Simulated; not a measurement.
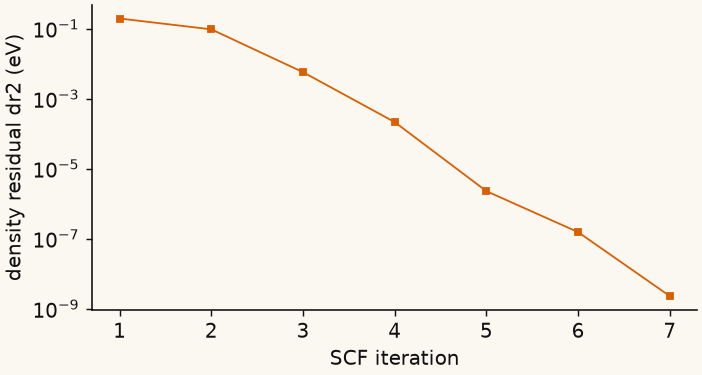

The plot shows the SCF iterations of a calculation: density residual dr2. The starting density is a sum of atomic densities corrected by a trained network.

LaAlH₆ (8 atoms in the cell), run with an electronic-structure code.

```
crystal:
  lattice:
    - [3.2206055537, 1.8594174817, 2.083937605]
    - [-3.2206055537, 1.8594174817, 2.083937605]
    - [0.0, -3.7188349684, 2.0839376006]
  atoms:
    - { symbol: Al, position: [0.0, 0.0, 0.0] }
    - { symbol: H, position: [0.9406501421, 0.297709523, 0.297709523] }
    - { symbol: H, position: [0.297709523, 0.9406501421, 0.297709523] }
    - { symbol: H, position: [0.297709523, 0.297709523, 0.9406501421] }
    - { symbol: H, position: [0.0593498579, 0.702290477, 0.702290477] }
    - { symbol: H, position: [0.702290477, 0.0593498579, 0.702290477] }
    - { symbol: H, position: [0.702290477, 0.702290477, 0.0593498579] }
    - { symbol: La, position: [0.5, 0.5, 0.5] }
basis:
  ecutwfc: 420
kpoints:
  mp_grid: { grid: [6, 6, 6] }
hamiltonian:
  xc: pbesol
scf:
  occupations: { method: methfessel_paxton, width: 2.0 }
  max_iter: 100
output:
  forces: true
  eigenvalues: true
  stress: true
```

Run as:
```bash
dft run input.yaml --threads 8 --pin off --max-ram 14336MiB --backend cpu --events-out ev --progress --plain --runs-dir out
```

**Was self-consistency reached?**

It converged, after 7 iterations. The residual falls at every step.

**Is anything amiss with this input?**

The input holds a fault (a smearing of electronvolts). The SCF closed all the same, which doesn't make the results meaningful for the real system.

Run time: the run behind this (8 atoms in its input) took 0.98 s on 8 threads of Arm Neoverse V1, with a peak memory of 0.47 GiB. The host was shared, so the time is rough. The program was a development build.
